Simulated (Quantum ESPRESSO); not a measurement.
**Collinear magnetic orders of Fe3Ge with Quantum ESPRESSO**

Does Fe3Ge prefer parallel or opposed moments, or none?

Method: PBE; plane waves with GBRV 1.5 PBE potentials, no spin-orbit coupling, in Quantum ESPRESSO 7.5.

### 1. The starting structure

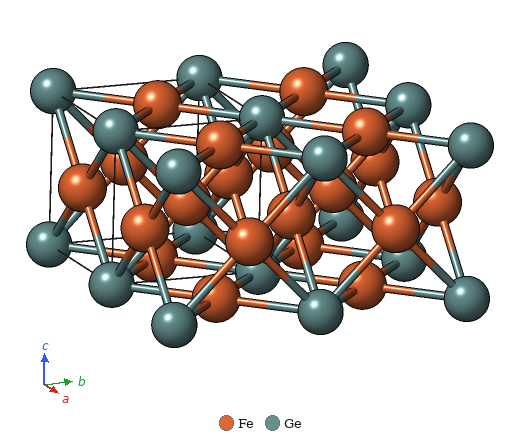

Start, viewed slightly off an axis; iron orange, germanium teal. 2×2×1 cells are drawn. Some periodic images of atoms are drawn too.

The cell comes from Materials Project 2023-11-01, a database of computed structures, and need not be the stable phase.

### 2. Run 1 (ferro +++)

The signs are those of the starting moments on the seeded atoms, the atoms that are given a moment.

Contents of pw.in:

```
&CONTROL
  calculation = 'scf'
  prefix = 'pwscf'
  outdir = './tmp'
  pseudo_dir = './pseudo'
  disk_io = 'nowf'
/
&SYSTEM
  ibrav = 0
  celldm(1) = 8
  nat = 4
  ntyp = 2
  ecutwfc = 40
  ecutrho = 280
  nbnd = 45
  occupations = 'smearing'
  smearing = 'fd'
  degauss = 0.00367493
  nspin = 2
  starting_magnetization(1) = 0.175
  starting_magnetization(2) = 0
/
&ELECTRONS
  conv_thr = 8d-09
  electron_maxstep = 150
  mixing_beta = 0.3
/
ATOMIC_SPECIES
Fe     55.8450 fe_pbe_v1.5.uspp.F.UPF
Ge     72.6300 ge_pbe_v1.4.uspp.F.UPF
CELL_PARAMETERS alat
   0.8646679327313    0.0000000000000    0.0000000000000
   0.0000000000000    0.8646679327313    0.0000000000000
   0.0000000000000    0.0000000000000    0.8646679327313
ATOMIC_POSITIONS crystal
Fe      0.0000000000    0.5000000000    0.5000000000
Fe      0.5000000000    0.5000000000    0.0000000000
Fe      0.5000000000    0.0000000000    0.5000000000
Ge      0.0000000000    0.0000000000    0.0000000000
K_POINTS automatic
8 8 8 0 0 0
```

The run is started by

```
OMP_NUM_THREADS=1 mpirun -n 4 pw.x -nk 4 -in pw.in > pw.out
```

What it wrote:

```text
Program PWSCF v.7.5 starts

     Message from routine setup:
     using ibrav=0 with symmetry is DISCOURAGED, use correct ibrav instead

     K-points division:     npool     =       4
     Subspace diagonalization in iterative solution of the eigenvalue problem:

     G-vector sticks info
     --------------------
     sticks:   dense  smooth     PW     G-vecs:    dense   smooth      PW
     Sum        1069     601    193                26145    11123    2007

     Using Slab Decomposition

     bravais-lattice index     =            0
     lattice parameter (alat)  =       8.0000  a.u.
     unit-cell volume          =     330.9924 (a.u.)^3
     number of atoms/cell      =            4
     number of atomic types    =            2
     number of electrons       =        62.00
     number of Kohn-Sham states=           45
     kinetic-energy cutoff     =      40.0000  Ry
     charge density cutoff     =     280.0000  Ry
     scf convergence threshold =      8.0E-09
     mixing beta               =       0.3000
     number of iterations used =            8  plain     mixing
     Exchange-correlation=  SLA  PW   PBX  PBC
                           (   1   4   3   4   0   0   0)

     celldm(1)=   8.000000  celldm(2)=   0.000000  celldm(3)=   0.000000
     celldm(4)=   0.000000  celldm(5)=   0.000000  celldm(6)=   0.000000

     crystal axes: (cart. coord. in units of alat)
               a(1) = (   0.864668   0.000000   0.000000 )
               a(2) = (   0.000000   0.864668   0.000000 )
               a(3) = (   0.000000   0.000000   0.864668 )

     reciprocal axes: (cart. coord. in units 2 pi/alat)
               b(1) = (  1.156513  0.000000  0.000000 )
               b(2) = (  0.000000  1.156513  0.000000 )
               b(3) = (  0.000000  0.000000  1.156513 )

     PseudoPot. # 1 for Fe read from file:
     fe_pbe_v1.5.uspp.F.UPF
     Pseudo is Ultrasoft + core correction, Zval = 16.0
     Generated by new atomic code, or converted to UPF format
     Using radial grid of  861 points,  6 beta functions with:
                l(1) =   0
                l(2) =   0
                l(3) =   1
                l(4) =   1
                l(5) =   2
                l(6) =   2
     Q(r) pseudized with  8 coefficients,  rinner =    1.000   1.000   1.000
                                                       1.000   1.000

     PseudoPot. # 2 for Ge read from file:
     ge_pbe_v1.4.uspp.F.UPF
     Pseudo is Ultrasoft + core correction, Zval = 14.0
     Generated by new atomic code, or converted to UPF format
     Using radial grid of  873 points,  6 beta functions with:
                l(1) =   0
                l(2) =   0
                l(3) =   1
                l(4) =   1
                l(5) =   2
                l(6) =   2
     Q(r) pseudized with  8 coefficients,  rinner =    1.400   1.400   1.400
                                                       1.400   1.400

     atomic species   valence    mass     pseudopotential
     Fe               16.00    55.84500     Fe( 1.00)
     Ge               14.00    72.63000     Ge( 1.00)

     Starting magnetic structure
     atomic species   magnetization
     Fe              0.175
     Ge              0.000

     48 Sym. Ops., with inversion, found

   Cartesian axes

     site n.     atom                  positions (alat units)
         1        Fe     tau(   1) = (   0.0000000   0.4323340   0.4323340  )
         2        Fe     tau(   2) = (   0.4323340   0.4323340   0.0000000  )
         3        Fe     tau(   3) = (   0.4323340   0.0000000   0.4323340  )
         4        Ge     tau(   4) = (   0.0000000   0.0000000   0.0000000  )

     number of k points=    35  Fermi-Dirac smearing, width (Ry)=  0.0037
                       cart. coord. in units 2pi/alat
        k(    1) = (   0.0000000   0.0000000   0.0000000), wk =   0.0019531
        k(    2) = (   0.0000000   0.0000000   0.1445642), wk =   0.0117188
        k(    3) = (   0.0000000   0.0000000   0.2891283), wk =   0.0117188
        k(    4) = (   0.0000000   0.0000000   0.4336925), wk =   0.0117188
        k(    5) = (   0.0000000   0.0000000  -0.5782567), wk =   0.0058594
        [... 30 further k-points ...]

     Dense  grid:    26145 G-vectors     FFT dimensions: (  40,  40,  40)

     Smooth grid:    11123 G-vectors     FFT dimensions: (  27,  27,  27)

     Check: negative core charge=   -0.000047
     Generating pointlists ...
     new r_m :   0.2522 (alat units)  2.0177 (a.u.) for type    1
     new r_m :   0.2522 (alat units)  2.0177 (a.u.) for type    2

     Initial potential from superposition of free atoms

     starting charge      58.9991, renormalised to      62.0000
     Starting wfcs are   48 randomized atomic wfcs

     Self-consistent Calculation

     iteration #  1     ecut=    40.00 Ry     beta= 0.30
     Davidson diagonalization with overlap
     ethr =  1.00E-02,  avg # of iterations =  3.3

     total energy              =    -964.26871844 Ry
     estimated scf accuracy    <       3.49973426 Ry

     total magnetization       =     6.33 Bohr mag/cell
     absolute magnetization    =     6.60 Bohr mag/cell

     iteration #  2     ecut=    40.00 Ry     beta= 0.30
     Davidson diagonalization with overlap
     ethr =  5.64E-03,  avg # of iterations =  2.0

     total energy              =    -964.64754351 Ry
     estimated scf accuracy    <       0.41926319 Ry

     total magnetization       =     6.56 Bohr mag/cell
     absolute magnetization    =     6.94 Bohr mag/cell

     iteration #  3     ecut=    40.00 Ry     beta= 0.30
     Davidson diagonalization with overlap
     ethr =  6.76E-04,  avg # of iterations =  2.3

     total energy              =    -964.69935544 Ry
     estimated scf accuracy    <       0.07544090 Ry

     total magnetization       =     6.71 Bohr mag/cell
     absolute magnetization    =     7.10 Bohr mag/cell

     [... further iterations left out ...]

     iteration #  9     ecut=    40.00 Ry     beta= 0.30
     Davidson diagonalization with overlap
     ethr =  1.28E-08,  avg # of iterations =  2.0

     total energy              =    -964.71714287 Ry
     estimated scf accuracy    <       0.00000044 Ry

     total magnetization       =     6.63 Bohr mag/cell
     absolute magnetization    =     7.19 Bohr mag/cell

     iteration # 10     ecut=    40.00 Ry     beta= 0.30
     Davidson diagonalization with overlap
     ethr =  7.10E-10,  avg # of iterations =  2.0

     total energy              =    -964.71714334 Ry
     estimated scf accuracy    <       0.00000010 Ry

     total magnetization       =     6.63 Bohr mag/cell
     absolute magnetization    =     7.19 Bohr mag/cell

     iteration # 11     ecut=    40.00 Ry     beta= 0.30
     Davidson diagonalization with overlap
     ethr =  1.62E-10,  avg # of iterations =  2.0

     total energy              =    -964.71714353 Ry
     estimated scf accuracy    <          9.6E-09 Ry

     total magnetization       =     6.63 Bohr mag/cell
     absolute magnetization    =     7.19 Bohr mag/cell

     iteration # 12     ecut=    40.00 Ry     beta= 0.30
     Davidson diagonalization with overlap
     ethr =  1.54E-11,  avg # of iterations =  2.0

     Magnetic moment per site  (integrated on atomic sphere of radius R)
     atom   1 (R=0.252)  charge= 14.6760  magn=  2.2876
     atom   2 (R=0.252)  charge= 14.6760  magn=  2.2876
     atom   3 (R=0.252)  charge= 14.6760  magn=  2.2876
     atom   4 (R=0.252)  charge= 12.2100  magn= -0.1234

     End of self-consistent calculation

     [... lines left out ...]
     the Fermi energy is    17.6035 ev

!    total energy              =    -964.71714369 Ry
     estimated scf accuracy    <          2.9E-10 Ry
     smearing contrib. (-TS)   =      -0.00177307 Ry
     internal energy E=F+TS    =    -964.71537062 Ry

     The total energy is F=E-TS. E is the sum of the following terms:
     one-electron contribution =    -450.32770477 Ry
     hartree contribution      =     269.72168815 Ry
     xc contribution           =    -146.17416899 Ry
     ewald contribution        =    -637.93518501 Ry

     total magnetization       =     6.63 Bohr mag/cell
     absolute magnetization    =     7.19 Bohr mag/cell

     convergence has been achieved in  12 iterations

=------------------------------------------------------------------------------=
   JOB DONE.
=------------------------------------------------------------------------------=
```

Elapsed: 23 s, on 4 MPI ranks of Intel Xeon Platinum 8488C (Sapphire Rapids), shared host; peak memory 0.43 GiB.

Spin moment in the atom's sphere by atom:

```
atom  spin moment in the atom's sphere (μB)
 Fe1                                   2.29
 Fe2                                   2.29
 Fe3                                   2.29
 Ge4                                  -0.12
```

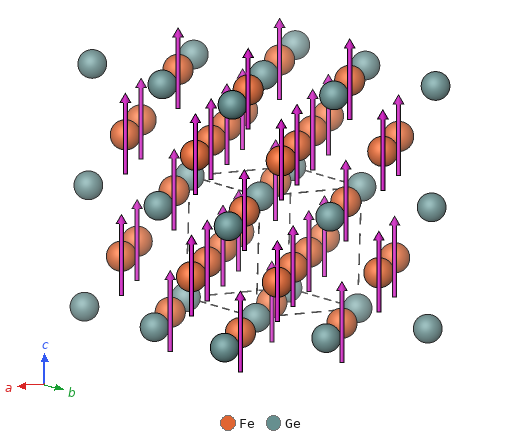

Spin moment in the atom's sphere as arrows, the longest 2.29 μB. Up and down stand for the sign. Arrows give size and sign along the axis of quantisation, drawn up and down the page. 2×2×2 cells are drawn. Some periodic images of atoms are drawn too.

Read from the output:

* smearing term TS: 0.02412 eV
* magnetization: 6.632 μB
* absolute magnetization: 7.192 μB
* final state: ferromagnetic

### 3. Start 2: antiferro q=(0,1/2,1/2) +−+−+−

The cell is doubled to 8 atoms to hold this order. The wavevector q is in fractions of the reciprocal vectors of the crystal's primitive cell, as the cells of these inputs are built from it; moments change sign between cells as cos(2π q·R).

Contents of pw.in:

```
&CONTROL
  calculation = 'scf'
  prefix = 'pwscf'
  outdir = './tmp'
  pseudo_dir = './pseudo'
  disk_io = 'nowf'
/
&SYSTEM
  ibrav = 0
  celldm(1) = 8
  nat = 8
  ntyp = 3
  ecutwfc = 40
  ecutrho = 280
  nbnd = 77
  occupations = 'smearing'
  smearing = 'fd'
  degauss = 0.00367493
  nspin = 2
  starting_magnetization(1) = 0.175
  starting_magnetization(2) = -0.175
  starting_magnetization(3) = 0
/
&ELECTRONS
  conv_thr = 1.6d-08
  electron_maxstep = 150
  mixing_beta = 0.3
/
ATOMIC_SPECIES
Fe1    55.8450 fe_pbe_v1.5.uspp.F.UPF
Fe2    55.8450 fe_pbe_v1.5.uspp.F.UPF
Ge     72.6300 ge_pbe_v1.4.uspp.F.UPF
CELL_PARAMETERS alat
   0.8646679327313    0.0000000000000    0.0000000000000
   0.0000000000000    1.7293358654626    0.0000000000000
   0.0000000000000    0.8646679327313    0.8646679327313
ATOMIC_POSITIONS crystal
Fe1     0.0000000000    0.0000000000    0.5000000000
Fe2     0.0000000000    0.5000000000    0.5000000000
Fe1     0.5000000000    0.2500000000    0.0000000000
Fe2     0.5000000000    0.7500000000    0.0000000000
Fe1     0.5000000000    0.7500000000    0.5000000000
Fe2     0.5000000000    0.2500000000    0.5000000000
Ge      0.0000000000    0.0000000000    0.0000000000
Ge      0.0000000000    0.5000000000    0.0000000000
K_POINTS automatic
8 4 8 0 0 0
```

What it wrote:

```text
[banner, memory and clock lines left out]
Program PWSCF v.7.5 starts

     Message from routine setup:
     using ibrav=0 with symmetry is DISCOURAGED, use correct ibrav instead

     bravais-lattice index     =            0
     lattice parameter (alat)  =       8.0000  a.u.
     unit-cell volume          =     661.9848 (a.u.)^3
     number of atoms/cell      =            8
     number of atomic types    =            3
     number of electrons       =       124.00
     number of Kohn-Sham states=           77
     kinetic-energy cutoff     =      40.0000  Ry
     charge density cutoff     =     280.0000  Ry
     scf convergence threshold =      1.6E-08
     mixing beta               =       0.3000
     number of iterations used =            8  plain     mixing
     Exchange-correlation=  SLA  PW   PBX  PBC
                           (   1   4   3   4   0   0   0)

     celldm(1)=   8.000000  celldm(2)=   0.000000  celldm(3)=   0.000000
     celldm(4)=   0.000000  celldm(5)=   0.000000  celldm(6)=   0.000000

     crystal axes: (cart. coord. in units of alat)
               a(1) = (   0.864668   0.000000   0.000000 )
               a(2) = (   0.000000   1.729336   0.000000 )
               a(3) = (   0.000000   0.864668   0.864668 )

     reciprocal axes: (cart. coord. in units 2 pi/alat)
               b(1) = (  1.156513  0.000000  0.000000 )
               b(2) = (  0.000000  0.578257 -0.578257 )
               b(3) = (  0.000000  0.000000  1.156513 )

     PseudoPot. # 1 for Fe read from file:
     fe_pbe_v1.5.uspp.F.UPF
     Pseudo is Ultrasoft + core correction, Zval = 16.0

     PseudoPot. # 2 for Fe read from file:
     fe_pbe_v1.5.uspp.F.UPF
     Pseudo is Ultrasoft + core correction, Zval = 16.0

     PseudoPot. # 3 for Ge read from file:
     ge_pbe_v1.4.uspp.F.UPF
     Pseudo is Ultrasoft + core correction, Zval = 14.0

     atomic species   valence    mass     pseudopotential
     Fe1              16.00    55.84500     Fe( 1.00)
     Fe2              16.00    55.84500     Fe( 1.00)
     Ge               14.00    72.63000     Ge( 1.00)

     Starting magnetic structure
     atomic species   magnetization
     Fe1             0.175
     Fe2            -0.175
     Ge              0.000

      4 Sym. Ops. (no inversion) found

   Cartesian axes

     site n.     atom                  positions (alat units)
         1        Fe1    tau(   1) = (   0.0000000   0.4323340   0.4323340  )
         2        Fe2    tau(   2) = (   0.0000000   1.2970019   0.4323340  )
         3        Fe1    tau(   3) = (   0.4323340   0.4323340   0.0000000  )
         4        Fe2    tau(   4) = (   0.4323340   1.2970019   0.0000000  )
         5        Fe1    tau(   5) = (   0.4323340   1.7293359   0.4323340  )
         6        Fe2    tau(   6) = (   0.4323340   0.8646679   0.4323340  )
         7        Ge     tau(   7) = (   0.0000000   0.0000000   0.0000000  )
         8        Ge     tau(   8) = (   0.0000000   0.8646679   0.0000000  )

     number of k points=    65  Fermi-Dirac smearing, width (Ry)=  0.0037
                       cart. coord. in units 2pi/alat
        k(    1) = (   0.0000000   0.0000000   0.0000000), wk =   0.0039062
        k(    2) = (   0.0000000   0.0000000   0.1445642), wk =   0.0156250
        k(    3) = (   0.0000000   0.0000000   0.2891283), wk =   0.0156250
        k(    4) = (   0.0000000   0.0000000   0.4336925), wk =   0.0156250
        k(    5) = (   0.0000000   0.0000000  -0.5782567), wk =   0.0039062
        [... 60 further k-points ...]

     Dense  grid:    52293 G-vectors     FFT dimensions: (  40,  75,  54)

     Smooth grid:    22483 G-vectors     FFT dimensions: (  27,  60,  40)

     Check: negative core charge=   -0.000048
     Generating pointlists ...
     new r_m :   0.2522 (alat units)  2.0177 (a.u.) for type    1
     new r_m :   0.2522 (alat units)  2.0177 (a.u.) for type    2
     new r_m :   0.2522 (alat units)  2.0177 (a.u.) for type    3

     Initial potential from superposition of free atoms

     starting charge     117.9982, renormalised to     124.0000
     Starting wfcs are   96 randomized atomic wfcs

     Self-consistent Calculation

     iteration #  1     ecut=    40.00 Ry     beta= 0.30
     Davidson diagonalization with overlap
     ethr =  1.00E-02,  avg # of iterations =  2.0

     total energy              =   -1928.55593840 Ry
     estimated scf accuracy    <       6.87597134 Ry

     total magnetization       =    -0.00 Bohr mag/cell
     absolute magnetization    =    12.84 Bohr mag/cell

     iteration #  2     ecut=    40.00 Ry     beta= 0.30
     Davidson diagonalization with overlap
     ethr =  5.55E-03,  avg # of iterations =  2.0

     total energy              =   -1929.17728630 Ry
     estimated scf accuracy    <       0.93887262 Ry

     total magnetization       =     0.00 Bohr mag/cell
     absolute magnetization    =    13.55 Bohr mag/cell

     [... further iterations left out ...]

     iteration # 20     ecut=    40.00 Ry     beta= 0.30
     Davidson diagonalization with overlap
     ethr =  2.08E-10,  avg # of iterations =  2.0

     total energy              =   -1929.36938830 Ry
     estimated scf accuracy    <       0.00000006 Ry

     total magnetization       =     0.00 Bohr mag/cell
     absolute magnetization    =    13.59 Bohr mag/cell

     iteration # 21     ecut=    40.00 Ry     beta= 0.30
     Davidson diagonalization with overlap
     ethr =  4.98E-11,  avg # of iterations =  2.0

     Magnetic moment per site  (integrated on atomic sphere of radius R)
     atom   1 (R=0.252)  charge= 14.6686  magn=  2.2167
     atom   2 (R=0.252)  charge= 14.6690  magn= -2.2167
     atom   3 (R=0.252)  charge= 14.6727  magn=  2.1513
     atom   4 (R=0.252)  charge= 14.6727  magn= -2.1513
     atom   5 (R=0.252)  charge= 14.6727  magn=  2.1513
     atom   6 (R=0.252)  charge= 14.6727  magn= -2.1513
     atom   7 (R=0.252)  charge= 12.2144  magn= -0.0026
     atom   8 (R=0.252)  charge= 12.2149  magn=  0.0026

     End of self-consistent calculation

     Number of k-points >= 100: set verbosity='high' to print the bands.

     the Fermi energy is    17.3652 ev

!    total energy              =   -1929.36938832 Ry
     estimated scf accuracy    <          4.6E-09 Ry
     smearing contrib. (-TS)   =      -0.00534891 Ry
     internal energy E=F+TS    =   -1929.36403941 Ry

     The total energy is F=E-TS. E is the sum of the following terms:
     one-electron contribution =    -900.26970586 Ry
     hartree contribution      =     538.97196561 Ry
     xc contribution           =    -292.19592914 Ry
     ewald contribution        =   -1275.87037001 Ry

     total magnetization       =     0.00 Bohr mag/cell
     absolute magnetization    =    13.59 Bohr mag/cell

     convergence has been achieved in  21 iterations
```

Elapsed: 4.3 min, on 4 MPI ranks; peak memory 1 GiB; 17 min of CPU time.

Spin moment in the atom's sphere by atom:

```
atom  spin moment in the atom's sphere (μB)
 Fe1                                   2.22
 Fe2                                  -2.22
 Fe3                                   2.15
 Fe4                                  -2.15
 Fe5                                   2.15
 Fe6                                  -2.15
 Ge7                                   0.00
 Ge8                                   0.00
```

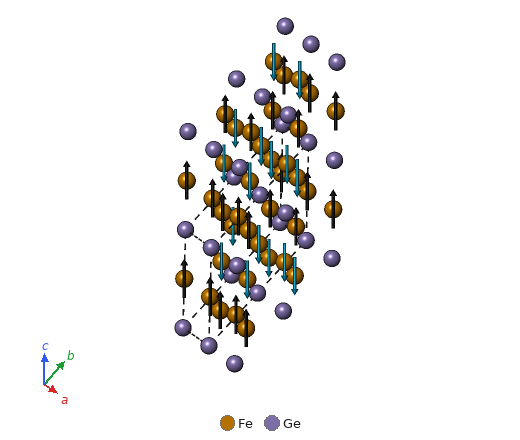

Spin moment in the atom's sphere as arrows, the longest 2.22 μB. Up and down stand for the sign. Arrows give size and sign along the axis of quantisation, drawn up and down the page. The two directions have two colours. 2×1×2 cells are drawn. Some periodic images of atoms are drawn too.

Read from the output:

```
smearing term TS       : 0.07278 eV
magnetization          : 0 μB
absolute magnetization : 13.59 μB
final state            : antiferromagnetic
```

(Part 1 of 2 ends here.)

[Logs and program files are shortened in this print: banners, set-up blocks, solver, clock and traceback lines can be left out without a mark of their own.]

[Logs are printed without paths, hosts, clocks, repeated set-up lines and the standing remarks that a program may print on its own settings, such as how far it seeks lower states.]

[Hosts, paths, dates, database ids (printed as entryN), source tags and the programs' standing remarks are cut or masked in the printed files.]

[Where a cell is said to come from a database of computed structures, the database is the Materials Project.]
